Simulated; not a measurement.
# Infrared lines of HfSeS

HfSeS (space group P3m1, No. 156); a = 3.625 Å and c = 5.874 Å. The modes were computed with PBEsol+D4 by linear response (a plane-wave cutoff of 420 eV and 12 × 12 × 6 k-points), at the computed lattice constants. Each line is drawn with a width of 12 cm⁻¹, chosen for the plot; the lines are those of transverse modes, and the longitudinal ones of polar modes lie higher.

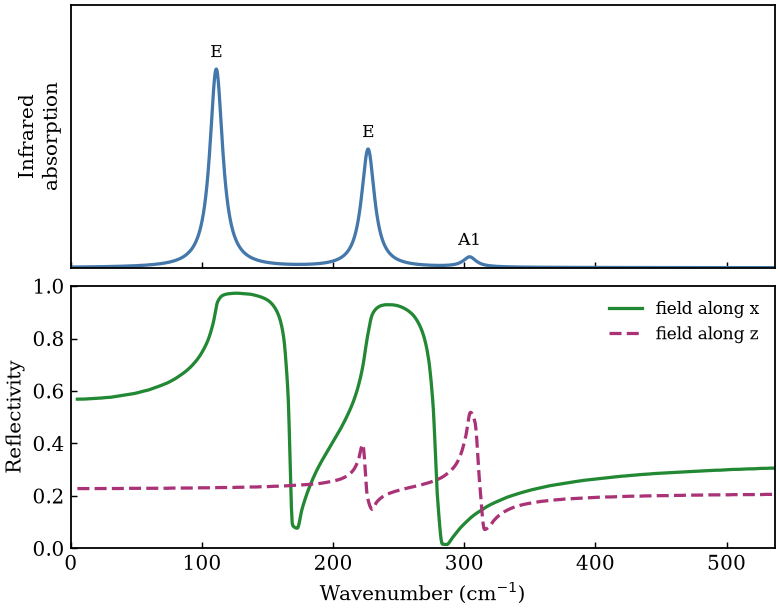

**At which wavenumber is the strongest infrared line?** 110.9 cm⁻¹.

**How many lines does the infrared spectrum show, counting those above 3 % of the strongest?** Three, although there are 6 optical modes at the zone centre.

With the field along x more than 80 % of the light is reflected from about 105 to 160 cm⁻¹ and from about 225 to 270 cm⁻¹: reststrahlen bands. The reflectivity treats each mode as an oscillator whose damping is assumed to be 2 % of its frequency.

The structure is taken as given: this run doesn't tell whether it is the form that the compound takes at room conditions.

The run (DFPT phonons, PBEsol+D4, HfSeS, 3 atoms, k-mesh 12×12×6, cutoff 420 eV) took 4.3 min on 2 threads of Intel Xeon Platinum 8488C (Sapphire Rapids), shared host.
